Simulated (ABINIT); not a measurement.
# Barium (Im-3m): phonons and their coupling to the electrons, part 3 of 5

Wanted: the coupling constant λ of Barium (Im-3m) at ambient pressure.

ABINIT 10.8.3; DFT PBE, scalar-relativistic, plane waves, PseudoDojo norm-conserving pseudopotentials.

So far. Step 3 (Relaxing the cell and atoms): The volume changes by +0.9 % in this run and stands +0.9 % from the first cell. The relaxed cell has a = 5.028 Å (conventional setting).

The database entry behind the starting cell differs from later determinations by our own check (0.1 to 0.3 % short, probably kX units), so it need not match the best structure at ambient conditions.

### Step 7. Interpolated phonon bands

anaddb transforms the dynamical matrices to force constants and back along the path; points of the mesh come back as solved, but for the sum rule and, in polar crystals, the LO-TO term at Γ; the rest is interpolation.

The input, anaddb.abi:

```
ddb_filepath "all_DDB"
output_file "anaddb.abo"
outdata_prefix "anaddb"
ifcflag 1
ngqpt 4 4 4
nqshft 1
q1shft 0.0 0.0 0.0
asr 1
chneut 0
dipdip 0
dipquad 0
quadquad 0
enunit 0
eivec 0
nph1l 62
qph1l 
    0.0 0.0 0.0 1.0
    0.05 -0.05 0.05 1.0
    0.1 -0.1 0.1 1.0
    0.15 -0.15 0.15 1.0
    0.2 -0.2 0.2 1.0
    0.25 -0.25 0.25 1.0
    0.3 -0.3 0.3 1.0
    0.35 -0.35 0.35 1.0
    0.4 -0.4 0.4 1.0
    0.45 -0.45 0.45 1.0
    0.5 -0.5 0.5 1.0
    0.45 -0.45 0.5 1.0
    0.4 -0.4 0.5 1.0
    0.35 -0.35 0.5 1.0
    0.3 -0.3 0.5 1.0
    0.25 -0.25 0.5 1.0
    0.2 -0.2 0.5 1.0
    0.15 -0.15 0.5 1.0
    0.1 -0.1 0.5 1.0
    0.05 -0.05 0.5 1.0
    0.0 0.0 0.5 1.0
    0.0 0.0 0.45 1.0
    0.0 0.0 0.4 1.0
    0.0 0.0 0.35 1.0
    0.0 0.0 0.3 1.0
    0.0 0.0 0.25 1.0
    0.0 0.0 0.2 1.0
    0.0 0.0 0.15 1.0
    0.0 0.0 0.1 1.0
    0.0 0.0 0.05 1.0
    0.0 0.0 0.0 1.0
    0.025 0.025 0.025 1.0
    0.05 0.05 0.05 1.0
    0.075 0.075 0.075 1.0
    0.1 0.1 0.1 1.0
    0.125 0.125 0.125 1.0
    0.15 0.15 0.15 1.0
    0.175 0.175 0.175 1.0
    0.2 0.2 0.2 1.0
    0.225 0.225 0.225 1.0
    0.25 0.25 0.25 1.0
    0.275 0.175 0.275 1.0
    0.3 0.1 0.3 1.0
    0.325 0.025 0.325 1.0
    0.35 -0.05 0.35 1.0
    0.375 -0.125 0.375 1.0
    0.4 -0.2 0.4 1.0
    0.425 -0.275 0.425 1.0
    0.45 -0.35 0.45 1.0
    0.475 -0.425 0.475 1.0
    0.5 -0.5 0.5 1.0
    0.25 0.25 0.25 1.0
    0.225 0.225 0.275 1.0
    0.2 0.2 0.3 1.0
    0.175 0.175 0.325 1.0
    0.15 0.15 0.35 1.0
    0.125 0.125 0.375 1.0
    0.1 0.1 0.4 1.0
    0.075 0.075 0.425 1.0
    0.05 0.05 0.45 1.0
    0.025 0.025 0.475 1.0
    0.0 0.0 0.5 1.0
```

The input, mrgddb.in:

```
all_DDB
merged
8
dfpt_gammao_DDB
dfpt_qo_DS1_DDB
dfpt_qo_DS2_DDB
dfpt_qo_DS3_DDB
dfpt_qo_DS4_DDB
dfpt_qo_DS5_DDB
dfpt_qo_DS6_DDB
dfpt_qo_DS7_DDB
```

Launch:

```
mrgddb < mrgddb.in > mrgddb.log
OMP_NUM_THREADS=1 anaddb anaddb.abi > anaddb.log
```

Numbers of over 12 decimals in the logs are rounded to 6 here.

anaddb.abo, the main output file:

```text
[banners, grids, parts of the stress and lines that vanish by symmetry left out]
-outvars_anaddb: echo values of input variables ----------------------

 Flags :
[...]
Phonon wavevector (reduced coordinates) :  0.00000  0.00000  0.00000
 Phonon energies in Hartree :
[...]
Phonon frequencies in cm-1    :
-  0.000000E+00  0.000000E+00  0.000000E+00
[...]
Phonon wavevector (reduced coordinates) :  0.05000 -0.05000  0.05000
 Phonon energies in Hartree :
[...]
Phonon frequencies in cm-1    :
-  1.076210E+01  1.076210E+01  1.206766E+01
[...]
Phonon wavevector (reduced coordinates) :  0.10000 -0.10000  0.10000
 Phonon energies in Hartree :
[...]
Phonon frequencies in cm-1    :
-  2.152820E+01  2.152820E+01  2.302036E+01
[...]
Phonon wavevector (reduced coordinates) :  0.15000 -0.15000  0.15000
 Phonon energies in Hartree :
[...]
Phonon frequencies in cm-1    :
-  3.203466E+01  3.203466E+01  3.223784E+01
  Phonon wavevector (reduced coordinates) :  0.20000 -0.20000  0.20000
 Phonon energies in Hartree :
[...]
Phonon frequencies in cm-1    :
-  3.988635E+01  4.180219E+01  4.180219E+01
  Phonon wavevector (reduced coordinates) :  0.25000 -0.25000  0.25000
 Phonon energies in Hartree :
[...]
Phonon frequencies in cm-1    :
-  4.678296E+01  5.043693E+01  5.043693E+01
  Phonon wavevector (reduced coordinates) :  0.30000 -0.30000  0.30000
 Phonon energies in Hartree :
[...]
Phonon frequencies in cm-1    :
-  5.375453E+01  5.784057E+01  5.784057E+01
  Phonon wavevector (reduced coordinates) :  0.35000 -0.35000  0.35000
 Phonon energies in Hartree :
[...]
Phonon frequencies in cm-1    :
-  6.089674E+01  6.409020E+01  6.409020E+01
  Phonon wavevector (reduced coordinates) :  0.40000 -0.40000  0.40000
 Phonon energies in Hartree :
[...]
Phonon frequencies in cm-1    :
-  6.739614E+01  6.910316E+01  6.910316E+01
  Phonon wavevector (reduced coordinates) :  0.45000 -0.45000  0.45000
 Phonon energies in Hartree :
[...]
Phonon frequencies in cm-1    :
-  7.200248E+01  7.246971E+01  7.246971E+01
  Phonon wavevector (reduced coordinates) :  0.50000 -0.50000  0.50000
 Phonon energies in Hartree :
[...]
Phonon frequencies in cm-1    :
-  7.367055E+01  7.367055E+01  7.367055E+01
  Phonon wavevector (reduced coordinates) :  0.45000 -0.45000  0.50000
 Phonon energies in Hartree :
[...]
Phonon frequencies in cm-1    :
-  7.225628E+01  7.306672E+01  7.363791E+01
  Phonon wavevector (reduced coordinates) :  0.40000 -0.40000  0.50000
 Phonon energies in Hartree :
[...]
Phonon frequencies in cm-1    :
-  6.817891E+01  7.134342E+01  7.356116E+01
  Phonon wavevector (reduced coordinates) :  0.35000 -0.35000  0.50000
 Phonon energies in Hartree :
[...]
Phonon frequencies in cm-1    :
-  6.191472E+01  6.874020E+01  7.348767E+01
[...]
Phonon wavevector (reduced coordinates) :  0.17500  0.17500  0.32500
 Phonon energies in Hartree :
[...]
Phonon frequencies in cm-1    :
-  4.600382E+01  5.560464E+01  6.400870E+01
  Phonon wavevector (reduced coordinates) :  0.15000  0.15000  0.35000
 Phonon energies in Hartree :
[...]
Phonon frequencies in cm-1    :
-  4.225112E+01  5.525018E+01  6.631763E+01
  Phonon wavevector (reduced coordinates) :  0.12500  0.12500  0.37500
 Phonon energies in Hartree :
[...]
Phonon frequencies in cm-1    :
-  3.829113E+01  5.469015E+01  6.836659E+01
  Phonon wavevector (reduced coordinates) :  0.10000  0.10000  0.40000
 Phonon energies in Hartree :
[...]
Phonon frequencies in cm-1    :
-  3.423035E+01  5.394909E+01  7.011133E+01
  Phonon wavevector (reduced coordinates) :  0.07500  0.07500  0.42500
 Phonon energies in Hartree :
[...]
Phonon frequencies in cm-1    :
-  3.028609E+01  5.311899E+01  7.151126E+01
  Phonon wavevector (reduced coordinates) :  0.05000  0.05000  0.45000
 Phonon energies in Hartree :
[...]
Phonon frequencies in cm-1    :
-  2.682555E+01  5.234620E+01  7.253383E+01
  Phonon wavevector (reduced coordinates) :  0.02500  0.02500  0.47500
 Phonon energies in Hartree :
[...]
Phonon frequencies in cm-1    :
-  2.437099E+01  5.179460E+01  7.315617E+01
  Phonon wavevector (reduced coordinates) :  0.00000  0.00000  0.50000
 Phonon energies in Hartree :
[...]
Phonon frequencies in cm-1    :
-  2.346906E+01  5.159418E+01  7.336504E+01
-
```

Elapsed: 0.54 s, on 1 thread of Arm Neoverse V2, shared host.

This step gave:

* lowest frequency on the path: 0 cm⁻¹

Anaddb. Phonon branches along the path, in cm⁻¹:

```csv
point,branch 1,branch 2,branch 3
Γ,0,0,0
H,74,74,74
N,24,52,73
Γ,0,0,0
P,56,56,56
H,74,74,74
jump to P,56,56,56
N,24,52,73
```

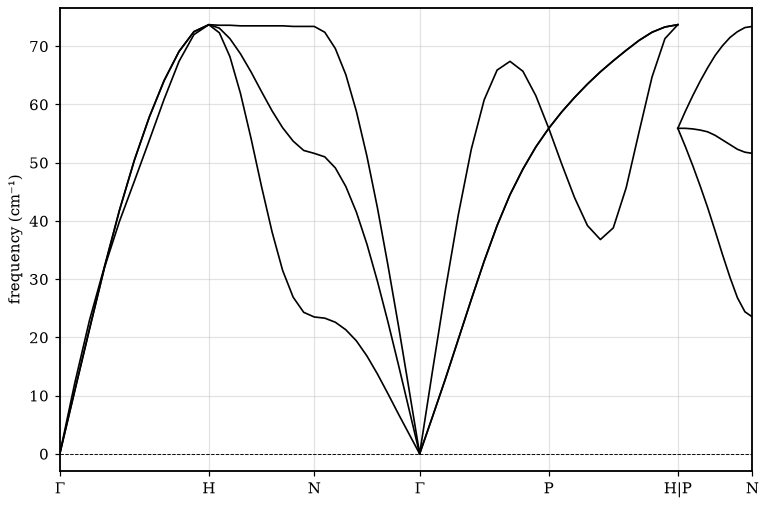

Phonon branches along the path.

All branches are real along the path.

### Step 8. Sums over the zone

Sums over the zone need many more wavevectors than were solved, so the interpolation is sampled on a dense mesh.

The input, anaddb.abi:

```
ddb_filepath "all_DDB"
output_file "anaddb.abo"
outdata_prefix "anaddb"
ifcflag 1
ngqpt 4 4 4
nqshft 1
q1shft 0.0 0.0 0.0
asr 1
chneut 0
dipdip 0
dipquad 0
quadquad 0
prtdos 2
ng2qpt 13 13 13
dosdeltae 4.5563e-06
ntemper 11
temperinc 100.0
tempermin 0.0
```

Launch:

```
OMP_NUM_THREADS=1 anaddb anaddb.abi > anaddb.log
```

anaddb.abo, the main output file:

```text
[banners, grids, parts of the stress and lines that vanish by symmetry left out]
-outvars_anaddb: echo values of input variables ----------------------

 Flags :
     ifcflag         1
 Miscellaneous information :
         asr         1
      chneut         0
 Interatomic Force Constants Inputs :
      dipdip         0
     dipquad         0
    quadquad         0
      ifcana         0
      ifcout         0
 Description of grid 1 :
        brav         1
       ngqpt         4         4         4
      nqshft         1
      q1shft
                     0.00000000E+00  0.00000000E+00  0.00000000E+00
 Phonon DOS information :
   dosdeltae  4.55630000E-06
    dossmear  4.55633525E-06
 Description of grid 2 (Fourier interp. or BZ sampling):
      ng2qpt        13        13        13
      ngrids         4
      q2shft         0.00000000E+00  0.00000000E+00  0.00000000E+00

================================================================================

 read the DDB information and perform some checks

  ==== Info on the Cryst% object ====
 Real(R)+Recip(G) space primitive vectors, cartesian coordinates (Bohr,Bohr^-1):
 R(1)= -4.7508091  4.7508091  4.7508091  G(1)=  0.0000000  0.1052452  0.1052452
 R(2)=  4.7508091 -4.7508091  4.7508091  G(2)=  0.1052452  0.0000000  0.1052452
 R(3)=  4.7508091  4.7508091 -4.7508091  G(3)=  0.1052452  0.1052452  0.0000000
 Unit cell volume ucvol=  4.2890660E+02 bohr^3
 Angles (23,13,12)=  1.09471221E+02  1.09471221E+02  1.09471221E+02 degrees
 Time-reversal symmetry is present
 Reduced atomic positions [iatom, xred, symbol]:
    1)    0.0000000  0.0000000  0.0000000  Ba

 DDB file with 8 blocks has been read.

================================================================================

 Calculation of the interatomic forces

       Homogeneous q point set in the B.Z.
 Grid q points  :       64
  1)   0.00000000E+00  0.00000000E+00  0.00000000E+00
  2)   2.50000000E-01  0.00000000E+00  0.00000000E+00
  3)   5.00000000E-01  0.00000000E+00  0.00000000E+00
  4)  -2.50000000E-01  0.00000000E+00  0.00000000E+00
  5)   0.00000000E+00  2.50000000E-01  0.00000000E+00
  6)   2.50000000E-01  2.50000000E-01  0.00000000E+00
  7)   5.00000000E-01  2.50000000E-01  0.00000000E+00
  8)  -2.50000000E-01  2.50000000E-01  0.00000000E+00
  9)   0.00000000E+00  5.00000000E-01  0.00000000E+00
 10)   2.50000000E-01  5.00000000E-01  0.00000000E+00
 11)   5.00000000E-01  5.00000000E-01  0.00000000E+00
 12)  -2.50000000E-01  5.00000000E-01  0.00000000E+00
 13)   0.00000000E+00 -2.50000000E-01  0.00000000E+00
 14)   2.50000000E-01 -2.50000000E-01  0.00000000E+00
[...]
58)   2.50000000E-01  5.00000000E-01 -2.50000000E-01
 59)   5.00000000E-01  5.00000000E-01 -2.50000000E-01
 60)  -2.50000000E-01  5.00000000E-01 -2.50000000E-01
 61)   0.00000000E+00 -2.50000000E-01 -2.50000000E-01
 62)   2.50000000E-01 -2.50000000E-01 -2.50000000E-01
 63)   5.00000000E-01 -2.50000000E-01 -2.50000000E-01
 64)  -2.50000000E-01 -2.50000000E-01 -2.50000000E-01

 The interatomic forces have been obtained

================================================================================

 Calculation of phonon density of states

 Average speed of sound partial sums:     0.6980527439E-03 (at units)
-                                   =           1.5271 [km/s]

 Debye frequency from partial sums:     0.3607870867E-03 (Ha)
-                                 =     0.2373864993E+01 (THz)
-Debye temperature from partial sums:     0.1139275513E+03 (K)

 Average speed of sound:     0.5541861861E-03 (at units)
-                      =           1.2124 [km/s]

 Debye frequency from DOS:     0.2864299601E-03 (Ha)
-                        =     0.1884618603E+01 (THz)
-Debye temperature from DOS:     0.9044742775E+02 (K)

-
```

Elapsed: 0.54 s, on 1 thread.

This step gave:

* share of modes beyond 3i cm⁻¹ on the dense interpolated mesh: 0
* zero-point energy per atom: 9.16 meV
* heat capacity at 300 K: 24.82 J/(mol atoms K)
* vibrational entropy at 300 K: 62.61 J/(mol atoms K)

The phonon density of states has structure finer than the step of the table below, so its rows give means over 5 cm⁻¹, whole bins alone (the curve runs from -30 to 104 cm⁻¹). Peaks (cm⁻¹: height): 36.0: 0.0591, 54.0: 0.0732, 71.0: 0.111.

Tetrahedra. The phonon density of states by wavenumber; means over each step:

```csv
wavenumber (cm⁻¹),phonon density of states (1/cm⁻¹/cell)
-5,0
0,3.0e-5
5,6.2e-4
10,0.00232
15,0.00730
20,0.0163
25,0.0369
30,0.0495
35,0.0562
40,0.0438
45,0.0415
50,0.0551
55,0.0663
60,0.0499
65,0.0651
70,0.0954
75,0.00425
80,0
```

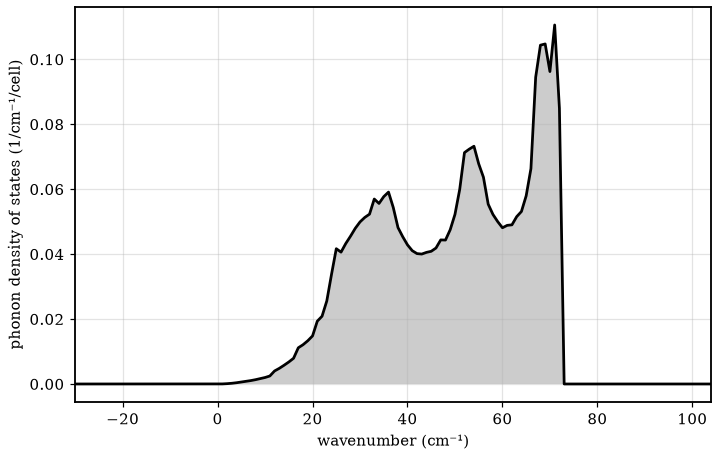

Phonon density of states, plotted against wavenumber.

Harmonic thermodynamic functions per atom, summed over the density of states scaled to three modes an atom; melting is ignored. Thermodynamic functions:

```csv
T (K),F_vib (meV/atom),S (J/mol-atom/K),C_V (J/mol-atom/K)
0,9.16,0,0
50,4.84,20.01,20.92
100,-9.98,35.71,23.83
200,-56.68,52.58,24.66
300,-116.7,62.61,24.82
400,-185.5,69.76,24.87
500,-260.8,75.31,24.9
600,-341.2,79.85,24.91
700,-426,83.69,24.92
800,-514.5,87.02,24.93
900,-606.3,89.95,24.93
1000,-700.9,92.58,24.93
```

At 300 K the heat capacity has reached 99 % of the Dulong-Petit value.

### Step 9. Levels on a dense mesh

The coupling is a sum over pairs of states at the Fermi level and needs a much denser mesh than the density does.

The input, nscf.abi:

```
# bands on a dense mesh
iscf -2
getden_filepath "gso_DEN"
tolwfr 1.0d-16
nbdbuf 2
prtwf 1

# basis, mesh and filling
ecut 21.5
ngkpt 24 24 24
nshiftk 1
shiftk 0.0 0.0 0.0
istwfk *1
occopt 7
tsmear 0.01
nband 11
nstep 100
diemac 1000000.0
prtebands 0
prtgsr 0

# cell and atoms
acell 3*1.0 Angstrom
rprim 
    -2.514019909 2.514019909 2.514019909
    2.514019909 -2.514019909 2.514019909
    2.514019909 2.514019909 -2.514019909
ntypat 1
znucl 56
natom 1
typat 1
xred 
    0.0 0.0 0.0
pp_dirpath "./pseudo"
pseudos "Ba.upf"
```

Launch:

```
OMP_NUM_THREADS=1 mpirun -n 4 abinit nscf.abi > nscf.log
```

nscf.abo, the main output file:

```text
[banners, grids, parts of the stress and lines that vanish by symmetry left out]
- input  file    -> nscf.abi
- output file    -> nscf.abo
- root for input  files -> nscfi
[...]
Symmetries : space group Im -3 m (#229); Bravais cI (body-center cubic)
[...]
mpw =        2093          nfft =       46656          nkpt =         413
[...]
== DATASET  1 ==================================================================
[...]
cutoff_energies: {ecut:  21.5, pawecutdg:  -1.0, }
[...]
-outvars: echo values of variables after computation
            acell      1.8897261259E+00  1.8897261259E+00  1.8897261259E+00 Bohr
================================================================================
```

Elapsed: 36 s, on 4 MPI ranks.

(Continued in part 4 of 5.)

[Host names and launcher messages were left out of these logs when they were recorded.]

[Logs are printed without paths, hosts, clocks, repeated set-up lines and the standing remarks that a program may print on its own settings, such as how far it seeks lower states.]

[Hosts, paths, dates, database ids (printed as entryN), source tags and the programs' standing remarks are cut or masked in the printed files.]
